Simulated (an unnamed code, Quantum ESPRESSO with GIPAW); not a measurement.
# Solid-state NMR of CSO by GIPAW

Wanted: NMR shieldings and quadrupolar couplings for each site of CSO.

Program: Quantum ESPRESSO with GIPAW 8.0dev (patched build). Level of theory: DFT, PBEsol, plane-wave PAW (pslibrary 1.0.0 recipes), scalar-relativistic, GIPAW; a patched development version of the program. Results are calculated unless marked as measured.

**1. The structure**

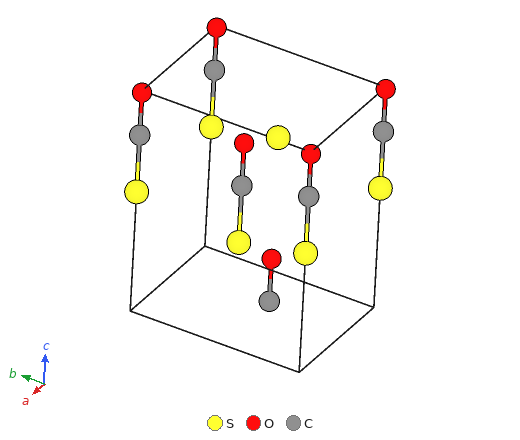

The starting structure, seen from a free direction (sulfur yellow, oxygen red, carbon grey). This picture shows the conventional cell, with its axes. Bonds to atoms that aren't drawn are left out. Some periodic images of atoms are drawn too.

Coordinates:

```cif
data_structure
_symmetry_space_group_name_H-M 'R3m:H'
_symmetry_Int_Tables_number 160
_cell_length_a 6.5880
_cell_length_b 6.5880
_cell_length_c 6.0706
_cell_angle_alpha 90.000
_cell_angle_beta 90.000
_cell_angle_gamma 120.000
_cell_volume 228.17
loop_
_atom_site_label
_atom_site_type_symbol
_atom_site_symmetry_multiplicity
_atom_site_Wyckoff_symbol
_atom_site_fract_x
_atom_site_fract_y
_atom_site_fract_z
_atom_site_occupancy
S1 S 3 a 0.00000 0.00000 0.54086 1
O1 O 3 a 0.00000 0.00000 0.99114 1
C1 C 3 a 0.00000 0.00000 0.79820 1
```

The cell is a computed entry of the Materials Project; it need not be the form that is stable at ambient conditions.

This structure had its atoms relaxed beforehand (DFT, PBEsol, plane-wave PAW (pslibrary 1.0.0 recipes), Quantum ESPRESSO with GIPAW), starting from the database entry, since shieldings follow bond lengths closely.

**2. The SCF step**

First the ground state. The response equations take the occupied wavefunctions as exact, so conv_thr is set much tighter than for an energy. No empty states are asked for: the response is solved without them. The mesh has a spacing of 0.38 Å⁻¹ at most. The PAW files were made with ld1.x from the pslibrary 1.0.0 recipes, with GIPAW reconstruction switched on.

File scf.in:

```
&control
  calculation = 'scf'
  prefix = 'x'
  outdir = './tmp/'
  pseudo_dir = './'
/
&system
  ibrav = 0
  nat = 3
  ntyp = 3
  ecutwfc = 55
  ecutrho = 330
  nbnd = 8
/
&electrons
  conv_thr = 1.0d-10
  mixing_beta = 0.7
  electron_maxstep = 100
/
ATOMIC_SPECIES
  S 32.060 S.pbesol-n-kjpaw_psl.1.0.0-gipaw.UPF
  O 15.999 O.pbesol-n-kjpaw_psl.1.0.0-gipaw.UPF
  C 12.011 C.pbesol-n-kjpaw_psl.1.0.0-gipaw.UPF
CELL_PARAMETERS angstrom
  3.29398903 1.90178545 2.02351958
  -3.29398903 1.90178545 2.02351958
  0.00000000 -3.80357090 2.02351958
ATOMIC_POSITIONS crystal
  S 0.54085709 0.54085709 0.54085709
  O 0.99113816 0.99113816 0.99113816
  C 0.79820475 0.79820475 0.79820475
K_POINTS automatic
  4 4 4 0 0 0
```

Launch:

```
$ mpirun -np 4 pw.x -nk 4 -in scf.in > scf.out
```

What it wrote:

```text
using ibrav=0 with symmetry is DISCOURAGED, use correct ibrav instead

     bravais-lattice index     =            0
     lattice parameter (alat)  =       8.1416  a.u.
     unit-cell volume          =     513.2618 (a.u.)^3
     number of atoms/cell      =            3
     number of atomic types    =            3
     number of electrons       =        16.00
     number of Kohn-Sham states=            8
     kinetic-energy cutoff     =      55.0000  Ry
     charge density cutoff     =     330.0000  Ry
     scf convergence threshold =      1.0E-10
     mixing beta               =       0.7000
     number of iterations used =            8  plain     mixing
     Exchange-correlation= SLA-PW-PSX-PSC
                           (   1   4  10   8   0   0   0)
[...]
S                 6.00    32.06000     S ( 1.00)
     O                 6.00    15.99900     O ( 1.00)
     C                 4.00    12.01100     C ( 1.00)

      6 Sym. Ops. (no inversion) found
[...]
number of k points=    13
[...]
Dense  grid:    51905 G-vectors     FFT dimensions: (  48,  48,  48)

     Smooth grid:    28279 G-vectors     FFT dimensions: (  40,  40,  40)

     Check: negative core charge=   -0.000005

     Initial potential from superposition of free atoms

     starting charge      15.9999, renormalised to      16.0000
     Starting wfcs are   12 randomized atomic wfcs

     Self-consistent Calculation

     iteration #  1     ecut=    55.00 Ry     beta= 0.70
     Davidson diagonalization with overlap
     ethr =  1.00E-02,  avg # of iterations =  2.0

     total energy              =    -124.03193716 Ry
     estimated scf accuracy    <       0.26408986 Ry

     iteration #  2     ecut=    55.00 Ry     beta= 0.70
     Davidson diagonalization with overlap
     ethr =  1.65E-03,  avg # of iterations =  7.0

     total energy              =    -124.15459907 Ry
     estimated scf accuracy    <       0.55286928 Ry

     iteration #  3     ecut=    55.00 Ry     beta= 0.70
     Davidson diagonalization with overlap
     ethr =  1.65E-03,  avg # of iterations =  2.0

     total energy              =    -124.05556365 Ry
     estimated scf accuracy    <       0.17365002 Ry

[...]
total energy              =    -124.22241271 Ry
[...]
iteration # 44     ecut=    55.00 Ry     beta= 0.70
     Davidson diagonalization with overlap
     ethr =  3.04E-11,  avg # of iterations =  1.8

     total energy              =    -124.22241270 Ry
     estimated scf accuracy    <       0.00000003 Ry

     iteration # 45     ecut=    55.00 Ry     beta= 0.70
     Davidson diagonalization with overlap
     ethr =  3.04E-11,  avg # of iterations =  8.2

     End of self-consistent calculation
     [one-electron energies left out]

!    total energy              =    -124.22241270 Ry
     total all-electron energy =     -1023.002621 Ry
     estimated scf accuracy    <          8.5E-11 Ry

     The total energy is the sum of the following terms:
     one-electron contribution =     -41.96276145 Ry
     hartree contribution      =      26.28802226 Ry
     xc contribution           =     -16.66607392 Ry
     ewald contribution        =     -31.91614252 Ry
     one-center paw contrib.   =     -59.96545708 Ry

     convergence has been achieved in  45 iterations
[...]
JOB DONE.
```

It converged in 45 cycles to an estimated accuracy of 9e-11 Ry, on 13 irreducible k-points.

**3. Magnetic response**

A uniform field breaks periodicity, so gipaw.x applies it as a wave of small q and takes the limit. It solves for the first-order states, builds the induced current and gets the field at each nucleus by Biot–Savart; the PAW spheres add what the smooth waves miss near the nuclei. pawproj makes the reconstruction use the PAW data sets' own projectors.

File nmr.in:

```
&inputgipaw
  job = 'nmr'
  prefix = 'x'
  tmp_dir = './tmp/'
  restart_mode = 'from_scratch'
  verbosity = 'low'
  q_gipaw = 0.01
  spline_ps = .true.
  conv_threshold = 1.0d-11
  use_nmr_macroscopic_shape = .false.
  pawproj(1) = .true.
  pawproj(2) = .true.
  pawproj(3) = .true.
/
```

Launch:

```
$ mpirun -np 4 gipaw.x -in nmr.in > nmr.out
```

What it wrote:

```text
[banner, memory and clock lines left out]
[a note of our patched build left out]

     Parallelizing q-star over 1 images

     IMPORTANT: XC functional enforced from input :
     Exchange-correlation= PBESOL
                           (   1   4  10   8   0   0   0)
     Any further DFT definition will be discarded
     Please, verify this is what you really want

     Check: negative core charge=   -0.000005
[...]
WARNING: some symmetry operations do not permute x, y and z, so the susceptibility and the shape term are
     wrong: all shieldings move alike (in wurtzite BN nosym gave 13 and 6 ppm more at 3 and 6 points an axis).
     Run pw.x with nosym, and raise the mesh until the susceptibility stays

     alpha_pv=     42.3895 eV

     spline_ps is .false., expect some extrapolation errors

     q-space interpolation up to    66.00 Rydberg

     GIPAW job: nmr
     NMR macroscopic correction: no
[...]
Computing the magnetic susceptibility     isolve=0    ethr=  0.1000E-10
     Starting from scratch
     k-point #    1 of    13      pool #  1
[...]
End of magnetic susceptibility calculation

     f-sum rule (1st term):
           -15.9777          0.0000         -0.0000
             0.0000        -15.9777         -0.0000
             0.0000          0.0000        -16.0064

     f-sum rule (2nd term):
            -0.3048          0.0000          0.0000
             0.0000         -0.3048         -0.0000
            -0.0000         -0.0000         -0.2763

     f-sum rule (should be   -16.2820):
           -16.2824          0.0000         -0.0000
             0.0000        -16.2824         -0.0000
            -0.0000         -0.0000        -16.2827

[... susceptibilities left out ...]
     Contributions to the NMR chemical shifts: -------------------------------

     Macroscopic shape contribution in ppm:                    0.00
             0.0000          0.0000          0.0000
             0.0000          0.0000          0.0000
             0.0000          0.0000          0.0000

     Core contribution in ppm:

     Atom  1  S   pos: (  0.000000  0.000000  0.762081)  core sigma:         978.84
     Atom  2  O   pos: (  0.000000  0.000000  1.396539)  core sigma:         270.50
     Atom  3  C   pos: (  0.000000  0.000000  1.124691)  core sigma:         199.99

     Bare contribution in ppm:

     Atom  1  S   pos: (  0.000000  0.000000  0.762081)  bare sigma:          50.72
[...]
Atom  2  O   pos: (  0.000000  0.000000  1.396539)  bare sigma:          12.97
[...]
Atom  3  C   pos: (  0.000000  0.000000  1.124691)  bare sigma:         -67.84
[...]
Diamagnetic contribution in ppm:

     Atom  1  S   pos: (  0.000000  0.000000  0.762081)  dia sigma:          -5.59
[...]
Atom  2  O   pos: (  0.000000  0.000000  1.396539)  dia sigma:          17.12
[...]
Atom  3  C   pos: (  0.000000  0.000000  1.124691)  dia sigma:           4.51
[...]
Paramagnetic contribution in ppm:

     Atom  1  S   pos: (  0.000000  0.000000  0.762081)  para sigma:        -415.21
[...]
Atom  2  O   pos: (  0.000000  0.000000  1.396539)  para sigma:         -30.76
[...]
Atom  3  C   pos: (  0.000000  0.000000  1.124691)  para sigma:         -99.11
[...]
Paramagnetic US occ-occ contribution in ppm:

     Atom  1  S   pos: (  0.000000  0.000000  0.762081)  para_oo sigma:          -6.04
[...]
Atom  2  O   pos: (  0.000000  0.000000  1.396539)  para_oo sigma:          -3.18
[...]
Atom  3  C   pos: (  0.000000  0.000000  1.124691)  para_oo sigma:          -1.10
[...]
Paramagnetic US L_R Q_R contribution in ppm:

     Atom  1  S   pos: (  0.000000  0.000000  0.762081)  para_lq sigma:         119.45
[...]
Atom  2  O   pos: (  0.000000  0.000000  1.396539)  para_lq sigma:        -214.23
[...]
Atom  3  C   pos: (  0.000000  0.000000  1.124691)  para_lq sigma:         -26.12
[...]
Total NMR chemical shifts in ppm: ---------------------------------------
     (adopting the Simpson convention for anisotropy and asymmetry)-----------

     Atom  1  S   pos: (  0.000000  0.000000  0.762081)  Total sigma:         722.17
           571.7284         -0.0000         -0.0000
            -0.0000        571.7284         -0.0000
            -0.0000         -0.0000       1023.0547

     S       1    anisotropy:    451.33    eta:    0.0000
[...]
Atom  2  O   pos: (  0.000000  0.000000  1.396539)  Total sigma:          52.43
          -114.8103          0.0000          0.0000
            -0.0000       -114.8103          0.0000
            -0.0000          0.0000        386.8968

     O       2    anisotropy:    501.71    eta:    0.0000
[...]
Atom  3  C   pos: (  0.000000  0.000000  1.124691)  Total sigma:          10.32
          -120.6460         -0.0000         -0.0000
            -0.0000       -120.6460         -0.0000
            -0.0000         -0.0000        272.2607

     C       3    anisotropy:    392.91    eta:    0.0000
[...]
```

The f-sum rule is met to 7.0e-4 of 16.3 (0.004 %). Converged shieldings require that this miss be small, but a small miss does not prove them. gipaw.x warns that with these symmetry operations the susceptibility and the shape term are unreliable; the other terms are not touched.

From the symmetric part of each tensor, with principal values σ11 ≤ σ22 ≤ σ33: σ_iso is their mean, the span is σ33 − σ11 and the skew 3(σ_iso − σ22)/span. (gipaw.x prints an anisotropy in another convention.)

```tsv
site	atom no.	atoms in cell	σ_iso (ppm)	span (ppm)	skew
S	1	1	722.2	451.3	1.00
O	2	1	52.4	501.7	1.00
C	3	1	10.3	392.9	1.00
```

The macroscopic shape term is switched off. For a spherical sample the valence susceptibility of this run would add about 7 ppm to every site, a rough estimate, since the susceptibility converges slowly and lacks part of the PAW terms, above all in hexagonal and trigonal cells. Differences within the crystal don't depend on it, but shieldings of different compounds can't be compared to better than a few ppm without it.

An axis of order three or more runs through S, O and C, so two principal values coincide and the skew is ±1. In this run the largest span is that of O (site symmetry 3m), with principal values -114.8, -114.8 and 386.9 ppm. On S the most shielded direction lies along its short bond to C: a field along the bond can't mix the bonding orbital with those across it, so the paramagnetic term is smallest there. On O the most shielded direction lies along its short bond to C: a field along the bond can't mix the bonding orbital with those across it, so the paramagnetic term is smallest there.

**4. Quadrupolar couplings**

17O and 33S have a quadrupole moment, which couples to the field gradient and broadens the lines. The gradient is a property of the ground-state density and needs no response; it is taken from a second code that counts the whole PAW charge. C_Q = eQV_zz/h, with Q = -0.02558 barn for 17O, -0.0694 barn for 33S.

This step: DFT, PBEsol, plane-wave PAW, default files (PAW set soft_2), scalar-relativistic, field gradients (unnamed code), on the same atoms.

File input.yaml:

```yaml
crystal:
  lattice:
    - [3.2939890256, 1.9017854506, 2.0235195782]
    - [-3.2939890256, 1.9017854506, 2.0235195782]
    - [0.0, -3.8035709013, 2.0235195782]
  atoms:
    - { symbol: S, position: [0.5408570852, 0.5408570852, 0.5408570852] }
    - { symbol: O, position: [0.9911381607, 0.9911381607, 0.9911381607] }
    - { symbol: C, position: [0.798204754, 0.798204754, 0.798204754] }
kpoints:
  mp_grid: { grid: [4, 4, 4] }
scf:
  occupations: { method: fixed }
hamiltonian:
  xc: pbesol
  pseudopotentials: { kind: paw, frozen_core: stored }
output:
  forces: false
  stress: false
  efg: { quadrupole_moments_barn: { S: -0.0694, O: -0.02558 } }
```

Launch:

```
$ dft run input.yaml --threads 4 --pin off --max-ram 8192MiB --backend cpu --events-out ev --progress --plain --runs-dir out
```

What it wrote:

```text
[... set-up, SCF cycles and energies left out ...]
--- PAW observables at the nuclei: V_zz in 10²¹ V/m², potentials from the cell's mean, atoms counted from 1 ---
  atom   1  S  V_zz =   +15.675599   η = 0.0000   by run symmetry: allowed   C_q = -26.3050 MHz
  atom   2  O  V_zz =    +3.657626   η = 0.0000   by run symmetry: allowed   C_q = -2.2623 MHz
  atom   3  C  V_zz =    -3.141733   η = 0.0000   by run symmetry: allowed
[the lines on potentials at the nuclei are left out]
```

Run time: 0.56 s. Hardware: 4 threads; peak memory 0.35 GiB.

The coupling of 33S on S (spin 3/2, C_Q -26.30 MHz) is strong: ν_Q = 3C_Q/[2I(2I−1)] reaches 43 % of the Zeeman splitting at 9.4 T. Second-order theory fails there; such lines are recorded static at high field, or by NQR.

**5. Sites, surroundings and shifts**

A shielding is counted from the bare nucleus and a shift from a reference compound, with the opposite sign. Here the reference is a mean over several measured solids, with the slope held at one.

Reference lines, from the same functional and files: 13C: δ = (162.2 − σ), zero at TMS, fitted to 6 measured values, from C, KHCO3, Li2CO3, MgCO3, Na2CO3 and SiC, with a scatter of 0.77 ppm r.m.s., on σ without the shape term. Kinds of site that fitted badly were split off after the misses were seen, so the scatter is that of the points kept.

Covalently bonded atoms count as neighbours within 1.18 times the sum of their radii. Otherwise a cation's neighbours lie within 1.2 times its shortest bond (1.3 for large cations, each anion's radius taken off where they differ), and an anion's are the cations that count it.

```tsv
site	atom no.	atoms in cell	surroundings	bonds (Å)	δ_iso (ppm)	C_Q (MHz)	η_Q
S	1	1	bound to C	1.562	-	-26.3	0.00
O	2	1	bound to C	1.171	-	-2.26	0.00
C	3	1	COS	1.17 to 1.56	151.9	-	-
```

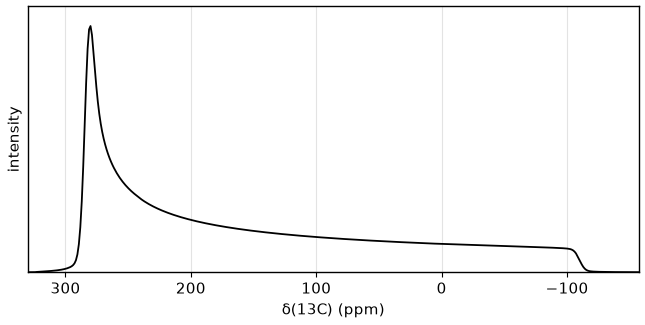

Simulated spectrum: 13C static powder, 9.4 T (100.7 MHz), lines broadened by 7.9 ppm; rigid lattice, with dipolar and J couplings left out. Most prominent maxima (ppm: height): 280: 1.00.

(Continued in part 2 of 2.)

[Banner, clock, file and message-heading lines were taken out of the pw.x and gipaw.x logs.]

[Logs are printed without paths, hosts, clocks, repeated set-up lines and the standing remarks that a program may print on its own settings, such as how far it seeks lower states.]

[Hosts, paths, dates, database ids (printed as entryN), source tags and the programs' standing remarks are cut or masked in the printed files.]

[Where no reference line passes its bar on scatter, no shift is given, so a measured shift of this compound may stand uncompared.]
